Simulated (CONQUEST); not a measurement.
# Converge calculation, with input and output: La

- system: La (4 atoms in the cell)
- method: Kohn-Sham DFT of a periodic cell, PBEsol, PseudoDojo NC PBEsol, no spin polarisation (CONQUEST 1.3)

The structure derives from an entry of the Crystallography Open Database. It belongs to a series of runs on one base structure; here: smearing_width = 0.01.

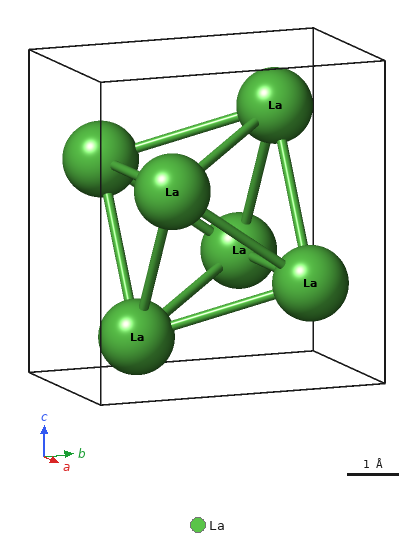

Fig. 1: The structure (ball-and-stick view of the cell of the calculation, seen at an oblique angle).

### Results in brief

| quantity | value |
| --- | --- |
| outcome | converged |
| space group (tolerance 0.01 Å) | P-1 (2) |
| electrons treated | 44 |
| free energy | −3820.4884 eV |
| Fermi energy of the self-consistent step | −5.219 eV |
| gap on the k-point mesh | none (metallic) |
| pressure | −0.85 GPa |
| largest force (length of the vector) | 0.066 eV/Å |
| hardware | 1 thread of Intel Xeon (Granite Rapids), 16 GiB of memory available, shared host |
| wall time | 43 s |
| peak memory | 0.92 GiB |

Points of doubt noted for this run: small atomic basis.

### Input
```
IO.Title La
IO.Coordinates coords.dat
IO.FractionalAtomicCoords T
IO.Iprint 2
IO.Iprint_init 1
General.NumberOfSpecies 1
General.PseudopotentialType hamann
AtomMove.TypeOfRun static
AtomMove.FullStress T
Grid.GridCutoff 120
DM.SolutionMethod diagon
Diag.MPMesh T
Diag.GammaCentred T
Diag.MPMeshX 6
Diag.MPMeshY 4
Diag.MPMeshZ 4
Diag.kT 0.00036749
minE.SCTolerance 1e-6
Diag.SmearingType 1
Diag.MPOrder 1
SC.MaxIters 100
IO.AtomChargeOutput T
%block ChemicalSpeciesLabel
1 138.910 La
%endblock
```

Launch command:
```bash
OMP_NUM_THREADS=1 Conquest
```

### The program's output
```
Simulation cell dimensions:     7.0865 a0 x    11.4706 a0 x    12.2741 a0

      Atomic coordinates (a0)
         Atom         X         Y         Z  Species
            1    3.2894    8.5671   10.1150        1
            2    6.8327    8.5671    3.9779        1
            3    0.1124    2.8473    7.9296        1
            4    3.6557    2.8473    1.7925        1

         Monkhorst-Pack mesh:   6 x   4 x   4 gamma-centred
        This calculation includes non-local pseudopotentials,
         with a maximum core radius of      7.86147460

    Job title: La
    Job to be run: static calculation

    Ground state search:
      Support functions represented with PAO basis
      1:1 PAO to SF mapping
      Non-spin-polarised electrons
      Solving for the K matrix using diagonalisation
      Using order  1 Methfessel-Paxton smearing

    Integration grid size:     36 x   60 x   64

    Integration grid spacing:  0.197 a0 x 0.191 a0 x 0.192 a0

    Number of species:  1
    --------------------------------------------------------
    |   #  mass (au)  Charge (e)  SF Rad (a0)  NSF  Label  |
    --------------------------------------------------------
    |   1    138.910      11.000        8.071   20  La     |
    --------------------------------------------------------
          SCF tolerance:                 0.00000100
          SCF iterations:               100

    LibXC version:  6. 2. 2
    Using the GGA functional Perdew, Burke & Ernzerhof SOL
    Using the GGA functional Perdew, Burke & Ernzerhof SOL

           radial cut-off to be used is taken to be max PAO cut-off radius for this species:    7.861475

           greatest ang. mom. for making density from PAOs:  3
    Minimum blocs/proc is     2160. Maximum blocs/proc is     2160
    set_atom_dens: In set_atomic_density, electrons :      44.000000000000
 matrix_size & matrix_size_padH =           80          80

    Screened ion int: energy:     -99.311103757082 Ha

    new_SC_potl: Starting.  Tolerance:  0.10000E-05

    PulayMixSC: Starting Pulay mixing, A_up =  0.500 A_dn =  0.500
    PulayMixSC: Spin non-polarised calculation.
          Harris-Foulkes Energy            :      -140.401456144374293 Ha
          GroundState Energy (kT --> 0)    :      -140.401457518786003 Ha
          Free Energy (E-TS)               :      -140.401458205991872 Ha
          DFT Total Energy                 :      -140.399391730879984 Ha
          Total number of electrons        :        44.000000000000220
    PulayMixSC: Pulay iteration     1 residual:              0.75002E-03
          Harris-Foulkes Energy            :      -140.400328964570150 Ha
          GroundState Energy (kT --> 0)    :      -140.400328361840053 Ha
          Free Energy (E-TS)               :      -140.400328060475005 Ha
          DFT Total Energy                 :      -140.400226250939454 Ha
          Total number of electrons        :        44.000081174845178
    PulayMixSC: Pulay iteration     2 residual:              0.30790E-03
          Harris-Foulkes Energy            :      -140.400578792715862 Ha
          GroundState Energy (kT --> 0)    :      -140.400577248218440 Ha
          Free Energy (E-TS)               :      -140.400576475969729 Ha
          DFT Total Energy                 :      -140.399397982371795 Ha
          Total number of electrons        :        44.000142233724787
    PulayMixSC: Pulay iteration     3 residual:              0.16536E-03
          Harris-Foulkes Energy            :      -140.400448014551642 Ha
          GroundState Energy (kT --> 0)    :      -140.400448382289170 Ha
          Free Energy (E-TS)               :      -140.400448566157905 Ha
          DFT Total Energy                 :      -140.399913526191170 Ha
          Total number of electrons        :        44.000151441854960
    PulayMixSC: Pulay iteration     4 residual:              0.10734E-03
          Harris-Foulkes Energy            :      -140.400358780826480 Ha
          GroundState Energy (kT --> 0)    :      -140.400359137220022 Ha
          Free Energy (E-TS)               :      -140.400359315416779 Ha
          DFT Total Energy                 :      -140.400356669826749 Ha
          Total number of electrons        :        44.000163581017972
    PulayMixSC: Pulay iteration     5 residual:              0.10260E-04
          Harris-Foulkes Energy            :      -140.400358063135144 Ha
          GroundState Energy (kT --> 0)    :      -140.400358411113530 Ha
          Free Energy (E-TS)               :      -140.400358585102737 Ha
          DFT Total Energy                 :      -140.400356934643611 Ha
          Total number of electrons        :        44.000163959421229
    PulayMixSC: Pulay iteration     6 residual:              0.61436E-05
          Harris-Foulkes Energy            :      -140.400358896727369 Ha
          GroundState Energy (kT --> 0)    :      -140.400359238289212 Ha
          Free Energy (E-TS)               :      -140.400359409070148 Ha
          DFT Total Energy                 :      -140.400355767331178 Ha
          Total number of electrons        :        44.000163084002331
    PulayMixSC: Pulay iteration     7 residual:              0.72592E-05
          Harris-Foulkes Energy            :      -140.400358021556372 Ha
          GroundState Energy (kT --> 0)    :      -140.400358353396740 Ha
          Free Energy (E-TS)               :      -140.400358519316939 Ha
          DFT Total Energy                 :      -140.400358018372543 Ha
          Total number of electrons        :        44.000163006344444
    PulayMixSC: Pulay iteration     8 residual:              0.48519E-06
    PulayMixSC: Reached SCF tolerance of  0.48519E-06 after      8 iterations
      | Number of electrons      =        44.000163
      |* band energy as 2Tr[K.H] =       -32.834150785795387 Ha
      |  screened ion-ion energy =       -99.311103757082222 Ha
      |  Ha correction           =         0.210310354743932 Ha
      |  XC correction           =        -8.465412627661344 Ha
      | GS Energy with kT -> 0   =      -140.400358353396740 Ha
      | Free Energy as E-TS      =      -140.400358519316939 Ha
      |* Harris-Foulkes energy   =      -140.400358021556372 Ha
      |* DFT total energy        =      -140.400358018372543 Ha
      |  estimated accuracy      =        -0.000000003183828 Ha

    force: Forces on atoms (Ha/a0)
    force:  Atom   X              Y              Z
    force:     1  -0.0010557084  -0.0004298949   0.0006071980
    force:     2  -0.0010557084  -0.0004298949   0.0006071980
    force:     3   0.0008532149  -0.0005104108  -0.0006726266
    force:     4   0.0008532149  -0.0005104108  -0.0006726266

    force: Maximum force :        0.00105571(Ha/a0) on atom         1 in x direction
    force: Force Residual:        0.00124678 Ha/a0
    force: Total stress:          1.39305244    -0.01570319    -0.19018530 GPa
                            -0.01570319     0.30233716     0.01266886
                            -0.19018530     0.01266886     0.84760000
    force: Average pressure:     -0.84766320 GPa

    force: Finished force
    get_E_and_F: Change in energy during last step of electronic optimisation:  0.87517E-06

    BIBLIOGRAPHY: Please consider citing the following references in the conquest.bib file

    CONQUEST:         Bowler2002pt, Miyazaki2004, Nakata2020
    Basis:            Bowler2019
    DM:               Bowler:2006xr
    Pseudopotentials: Hamann2013, Bowler2019
    XC references from LibXC:
```

### File coords.dat
```
    7.0864729673     0.0000000000     0.0000000000
    0.0000000000    11.4706375765     0.0000000000
    0.0000000000     0.0000000000    12.2741312252
4
  0.4641865000   0.7468710000   0.8240885000 1 T T T
  0.9641865000   0.7468710000   0.3240885000 1 T T T
  0.0158645000   0.2482280000   0.6460405000 1 T T T
  0.5158645000   0.2482280000   0.1460405000 1 T T T
```
